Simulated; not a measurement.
# Ni2H: the cost of one run

Computed with an electronic-structure code (DFT LDA, scalar-relativistic, plane waves, PAW, unless a step's input says otherwise).

1 further run of the same task is left out (set aside as unsound or not needed). Runs told in other sessions of the task aren't counted.

### 1 The structure to begin with

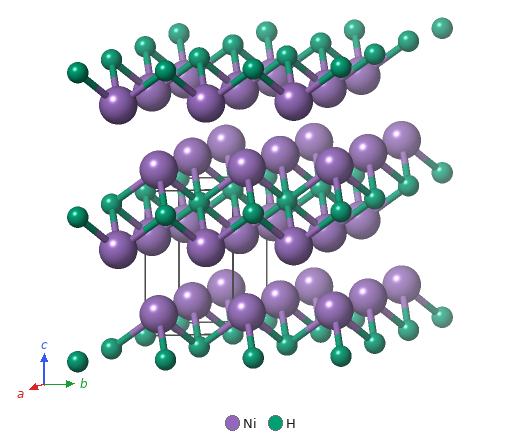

The starting structure, seen slightly off an axis (nickel purple, hydrogen teal). 3×3×2 cells are drawn. Atoms on the faces are drawn again on the opposite ones.

Coordinates:

```xyz
3
Lattice="2.4909 0.0000 0.0000 -1.2454 2.1572 0.0000 0.0000 0.0000 4.1177" Properties=species:S:1:pos:R:3 pbc="T T T"
Ni    0.0000    1.4381    1.0688
Ni    1.2454    0.7191    3.0489
H     0.0000    0.0000    0.0000
```

This cell was relaxed beforehand with the same method: volume 7.38 Å³/atom, gap on the mesh none (metal).

### 2 Relaxing at 2 GPa

What is minimised here is the enthalpy; the energy can go up as the cell is squeezed.

Input file input.yaml:

```yaml
crystal:
  lattice:
    - [2.490898336, 0.0, 0.0]
    - [-1.245449168, 2.1571812373, 0.0]
    - [0.0, 0.0, 4.1176966994]
  atoms:
    - { symbol: Ni, position: [0.3333333333, 0.6666666667, 0.259551263] }
    - { symbol: Ni, position: [0.6666666667, 0.3333333333, 0.740448737] }
    - { symbol: H, position: [0.0, 0.0, 0.0] }
basis:
  ecutwfc: 420
kpoints:
  mp_grid: { grid: [18, 18, 10] }
hamiltonian:
  xc: lda
scf:
  occupations: { method: fermi_dirac, width: 0.15 }
output:
  forces: true
  stress: true
  eigenvalues: true
relax:
  adjacent_minimum: "off"
  f_tol: 0.001
  max_steps: 60
  cell: { stress_tol: 0.02, p_target: 2.0 }
```

Launch:

```bash
$ dft run input.yaml --threads 1 --pin off --max-ram 3072MiB --backend cpu --events-out ev --progress --plain --runs-dir out
```

Q: Estimate wall time and peak memory on 1 thread of Intel Xeon 6975P-C (Granite Rapids), shared host.

About 29 s, with a peak of 0.5 GiB.
